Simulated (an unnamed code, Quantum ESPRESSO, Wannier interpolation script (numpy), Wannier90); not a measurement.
# LiPd: spin Hall conductivity from Wannier functions, part 2 of 3

Wanted: a Wannier model of LiPd with spin–orbit coupling and its spin Hall conductivity.

Quantum ESPRESSO and Wannier90; PBE, plane waves, spinors with spin–orbit coupling; Wannier interpolation.

So far. Step 2 (SCF on spinors): The run, held to time reversal, converged; its Fermi energy lies at 12.04 eV on this program's zero.

In doubt: a PseudoDojo file used here is known to give poor structures and forces, which bears on pressures, cells, forces and phonons.

### 7. Check of the interpolation

Level of this step: PBE plane-wave DFT on spinors with spin-orbit coupling, PseudoDojo norm-conserving fully relativistic potentials; Wannier interpolation (Wannier90).

Before any sum the model is held against the path.

File w.win:

```
(the same file with)
geninterp = true
```

Launch:

```console
> OMP_NUM_THREADS=1 postw90.x w > geninterp.out
```

The log of the run:

```text
[excerpt: banners, tables of k-points and intermediate centres left out]
                                    SYSTEM
                                    ------
                              Lattice Vectors (Ang)
                    a_1     2.767300   0.000000   0.000000
                    a_2    -1.383650   2.396552   0.000000
                    a_3     0.000000   0.000000   4.130600
                   Unit Cell Volume:      27.39405  (Ang^3)
                        Reciprocal-Space Vectors (Ang^-1)
                    b_1     2.270511   1.310880  -0.000000
                    b_2     0.000000   2.621760   0.000000
                    b_3     0.000000  -0.000000   1.521131
 *----------------------------------------------------------------------------*
 |   Site       Fractional Coordinate          Cartesian Coordinate (Ang)     |
 +----------------------------------------------------------------------------+
 | li   1   0.00000   0.00000   0.00000   |    0.00000   0.00000   0.00000    |
 | pd   1   0.33333   0.66667   0.50000   |   -0.00000   1.59770   2.06530    |
 *----------------------------------------------------------------------------*
 *-------------------------------- POSTW90 -----------------------------------*
 |  Number of Wannier Functions               :                26             |
 |  Number of electrons per state             :                 1             |
 |  Scissor shift applied to conduction bands :             0.000             |
 |  Number of valence bands                   :       not defined             |
 |  Fermi energy (eV)                         :             0.000             |
 |  Output verbosity (1=low, 5=high)          :                 1             |
 |  Timing Level (1=low, 5=high)              :                 1             |
[... cut ...]
 *----------------------------------------------------------------------------*
 *----------------------------------------------------------------------------*
 *------------------------Generic Band Interpolation--------------------------*
 |  Compute Properties at given k-points      :                 T             |
 |  Calculate band gradients                  :                 F             |
 |  Write data into a single file             :                 T             |
 *----------------------------------------------------------------------------*
 *---------------------------------- K-MESH ----------------------------------*
 +----------------------------------------------------------------------------+
 |                    Distance to Nearest-Neighbour Shells                    |
 |                    ------------------------------------                    |
 |          Shell             Distance (Ang^-1)          Multiplicity         |
 |          -----             -----------------          ------------         |
 +----------------------------------------------------------------------------+
 | The b-vectors are chosen automatically                                     |
 | The following shells are used:                       1,  2                 |
 +----------------------------------------------------------------------------+
 |                        Shell   # Nearest-Neighbours                        |
 |                        -----   --------------------                        |
 |                          1               2                                 |
 |                          2               6                                 |
 +----------------------------------------------------------------------------+
 | Completeness relation is fully satisfied [Eq. (B1), PRB 56, 12847 (1997)]  |
 +----------------------------------------------------------------------------+
 |                  b_k Vectors (Ang^-1) and Weights (Ang^2)                  |
 |                  ----------------------------------------                  |
 |            No.         b_k(x)      b_k(y)      b_k(z)        w_b           |
 |            ---        --------------------------------     --------        |
 +----------------------------------------------------------------------------+
 |                           b_k Directions (Ang^-1)                          |
 |                           -----------------------                          |
 |            No.           x           y           z                         |
 |            ---        --------------------------------                     |
 +----------------------------------------------------------------------------+
 Reading restart information from file w.chk :
 written on   at 20:51:15 ... done
 *---------------------------------------------------------------------------*
 |                      Generic Band Interpolation routines                  |
 *---------------------------------------------------------------------------*
 |                                All done.                                  |
 *---------------------------------------------------------------------------*
 *===========================================================================*
 *===========================================================================*
 All done: postw90 exiting
```

Wannier model against the run's bands. The electronic bands at the labelled points (eV, zero at the Fermi level; # counts the bands kept):

```
point     #9    #10    #11    #12    #13    #14
    Γ  -1.31  -1.31  -1.08  -1.08   1.10   1.10
    M  -0.12  -0.12   0.64   0.64   3.60   3.60
    K  -2.67  -2.64   3.80   3.83   4.29   4.29
    Γ  -1.31  -1.31  -1.08  -1.08   1.10   1.10
    A  -2.29  -2.29  -1.34  -1.34  -1.14  -1.14
    L  -0.12  -0.12   1.24   1.24   1.67   1.67
```

The same for DFT:

```
point     #9    #10    #11    #12    #13    #14
    Γ  -1.31  -1.31  -1.08  -1.08   1.10   1.10
    M  -0.12  -0.12   0.64   0.64   3.50   3.50
    K  -2.67  -2.64   3.04   3.08   3.72   3.72
    Γ  -1.31  -1.31  -1.08  -1.08   1.10   1.10
    A  -2.29  -2.29  -1.34  -1.34  -1.14  -1.14
    L  -0.12  -0.12   1.24   1.24   1.67   1.67
```

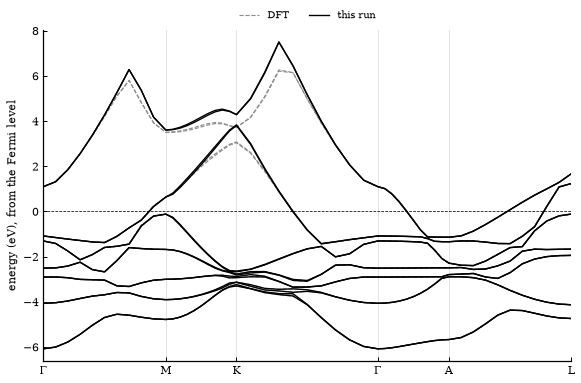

Electronic bands along the path; dashed: DFT.

This step gave:

| Item | Value |
| --- | --- |
| miss along the path near the Fermi energy, r.m.s. | 0.0082 eV |
| miss along the path near the Fermi energy, largest | 0.0359 eV |

### 8. Interpolation on dense meshes

The spin Berry curvature peaks sharply where spin–orbit coupling splits states near the Fermi energy, so the sum is repeated on finer meshes, and a temperature smooths the occupation step.

A script takes Wannier90's subspace and gauge as they are, with no iterations of its own, and reads the exact spin matrices. Pairs of states closer than 0.02 eV are damped in the spin and orbital sums (the key broadening serves the optics alone). Meshes are rounded to multiples of the Wannier mesh, and the results are averaged over the point group, which imposes its zeros and equalities. 

File berry.in:

```
seed = w
model = wannier90
reduce_mesh = true
fermi_energy = 12.04369
temperature = 300
threads = 2
electrons = 11
meshes = 30 30 20  66 66 44  102 102 68
outer_window = 5.77 48.82
frozen_window = 5.77 15.04
broadening = 0.05
plane = -0.0 -0.5 -0.5  0 1 0  0 0 1
plane_points = 61
node_window = 0.2
node_mesh = 14
```

Launch:

```console
> python berry.py berry.in
```

The log of the run:

```text
Wannier interpolation of Berry-phase quantities

 bands 54, functions 26, k-points 144 (6 6 4), neighbours 8
 states in the outer window: 42 to 52; frozen: 10 to 14
 subspace: Omega_I = 20.8373 A^2 [...]; least singular value of the projections 1.63e-01; [...]; share on the trial orbitals 0.9858
 total spread 35.6502 A^2
   n      centre (A)                     spread (A^2)
   1    0.0000    0.0000    0.0000     1.6848
   2    0.0000    0.0000    0.0000     1.6848
   3    0.0000    0.0000    0.0000     1.3522
   4    0.0000    0.0000    0.0000     1.3522
   5    0.0000    0.0481    0.0000     1.2422
   6    0.0000    0.0481    0.0000     1.2422
[...]
sums are averaged over 24 operations of the point group (12 with time reversal)
 Fermi level of the model for 11 electrons at 300 K: 11.8972 eV (-146 meV from the typed one)
 model ready after 7 s

 anomalous Hall conductivity at the Fermi level (S/cm)
   mesh            T = 0: yz          zx          xy    |  T: yz          zx          xy       seconds   points summed
   30   30   20          0.0         0.0         0.0  |         0.0         0.0         0.0      11.5     18000
   66   66   44          0.0         0.0         0.0  |         0.0         0.0         0.0       8.6     13824
  102  102   68          0.0         0.0         0.0  |         0.0         0.0         0.0      27.3     42768
 mesh 30 30 20: spin Hall z:xy x:yz y:zx     763.6     434.4      26.0; orbital   -1787.0    -296.5   -1056.2; Nernst   0.000   0.000   0.000
 mesh 66 66 44: spin Hall z:xy x:yz y:zx     832.4     355.6      23.2; orbital   -1976.5    -294.7   -1113.3; Nernst   0.000   0.000   0.000
 mesh 102 102 68: spin Hall z:xy x:yz y:zx     804.7     379.1      23.5; orbital   -1953.1    -296.8   -1106.3; Nernst   0.000   0.000   0.000
 largest part removed by the averaging on the shifted mesh 30 30 20 (noise of model and mesh): ahc 7, shc 48, ohc 36

 at the Fermi level, T = 300 K: states below 11.000, density of states 0.716 /eV a cell
[...]
plasma energies xx yy zz (eV):    7.045    7.045    3.449
[...]
spin Hall conductivity ((hbar/e) S/cm); rows current, columns field
   x         0.0        0.0        0.0
             0.0        0.0      379.1
             0.0      -23.5        0.0
   y         0.0        0.0     -379.1
             0.0        0.0        0.0
            23.5        0.0        0.0
   z         0.0      804.7        0.0
          -804.7        0.0        0.0
             0.0        0.0        0.0
 orbital (atom-centred) Hall conductivity ((hbar/e) S/cm); rows current, columns field
   x         0.0        0.0        0.0
             0.0        0.0     -296.8
             0.0     1106.3        0.0
   y         0.0        0.0      296.8
             0.0        0.0        0.0
         -1106.3        0.0        0.0
   z         0.0    -1953.1        0.0
          1953.1        0.0        0.0
             0.0        0.0        0.0
[...]
curvature map on 61 x 61 points: largest |Omega| x y z (A^2)        7.0        0.0        0.0

 touching points of neighbouring bands within 0.2 eV: 7 found (1 s; the search isn't exhaustive)
    k (fractional)              lower band  E-EF (eV)  Chern number
   0.4554   0.0000   0.5000        9      -0.032 line or unresolved
   0.0000   0.4554  -0.5000        9      -0.032 line or unresolved
   0.4334  -0.4334   0.5000        9      -0.108 line or unresolved
  -0.4730   0.4730   0.5000        9       0.008 line or unresolved
   0.4730  -0.4730   0.5000        9       0.008 line or unresolved
  -0.2107   0.2107  -0.5000       13      -0.044 line or unresolved
   0.2107  -0.2107   0.5000       13      -0.044 line or unresolved

 done after 59 s
```

Run time: 59 s. Hardware: 2 threads; peak memory 0.39 GiB; 1.9 min of CPU time.

Counting electrons on the dense mesh moves the Fermi energy by -146 meV from the typed one; the mesh and smearing of the self-consistent run and the miss of the model all enter. All sums of the script use the moved value.

The model follows the run's bands within 1.5 eV of the Fermi energy to 8.2 meV r.m.s. and 36 meV at worst, inside the 50 and 400 meV that were set as limits.

On the meshes from coarse to fine the spin Hall component z:xy at 300 K reads 764, 832 and 805 (hbar/e) S/cm. The last step changes it by about 3 %.

T = 300 K, mesh [102, 102, 68]. Spin Hall conductivity against shift of the Fermi energy, zero at the neutral filling; values in (hbar/e) S/cm:

```
shift of the Fermi energy (eV)  z:xy   x:yz  y:zx
                          -1.4   524   -585   150
                          -1.2   888   43.0   183
                          -1.0   694  -18.8  65.4
                          -0.8   545    117  67.2
                          -0.6   743    250  69.6
                          -0.4  1074    376    61
                          -0.2  1215    422  37.2
                           0.0   805    379  23.5
                           0.2   515    372  16.1
                           0.4   375    376  12.9
                           0.6   298    387  15.8
                           0.8   245    415    33
                           1.0   205    444  52.8
                           1.2   175    498   142
                           1.4   146    664   279
```

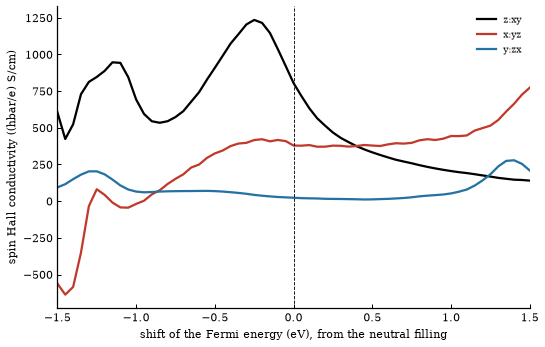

Spin Hall conductivity against shift of the Fermi energy.

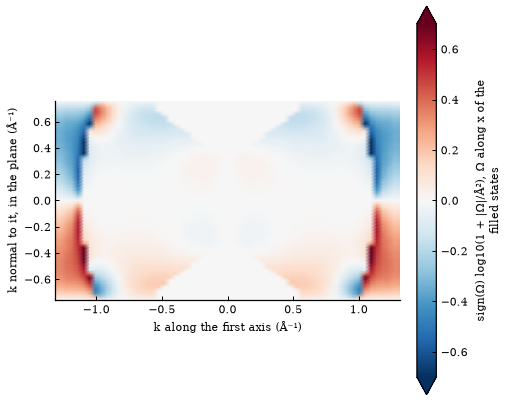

Sign(Ω) log10(1 + |Ω|/Å²), Ω along x of the filled states over k along [0.0, 1.0, 0.0] and k along [0.0, 0.0, 1.0].

Touching points found near the Fermi energy:

```
     k1       k2    k3  lower band of the model  E - EF (eV)  Chern number (0: line or unresolved)
 0.4554        0   0.5                        9       -0.032                                     0
      0   0.4554  -0.5                        9       -0.032                                     0
 0.4334  -0.4334   0.5                        9       -0.108                                     0
 -0.473    0.473   0.5                        9        0.008                                     0
  0.473   -0.473   0.5                        9        0.008                                     0
-0.2107   0.2107  -0.5                       13       -0.044                                     0
 0.2107  -0.2107   0.5                       13       -0.044                                     0
```

[end of part 2 of 3]

[Logs and program files are shortened in this print: banners, set-up blocks, solver, clock and traceback lines can be left out without a mark of their own.]

[Logs are printed without paths, hosts, clocks, repeated set-up lines and the standing remarks that a program may print on its own settings, such as how far it seeks lower states.]

[Hosts, paths, dates, database ids (printed as entryN), source tags and the programs' standing remarks are cut or masked in the printed files.]

[Where a cell is said to come from a database of computed structures, the database is the Materials Project.]

[Lattice constants of own cells that a recipe calls measured were typed without a cited source.]

[This study's Quantum ESPRESSO runs used version 7.5.]
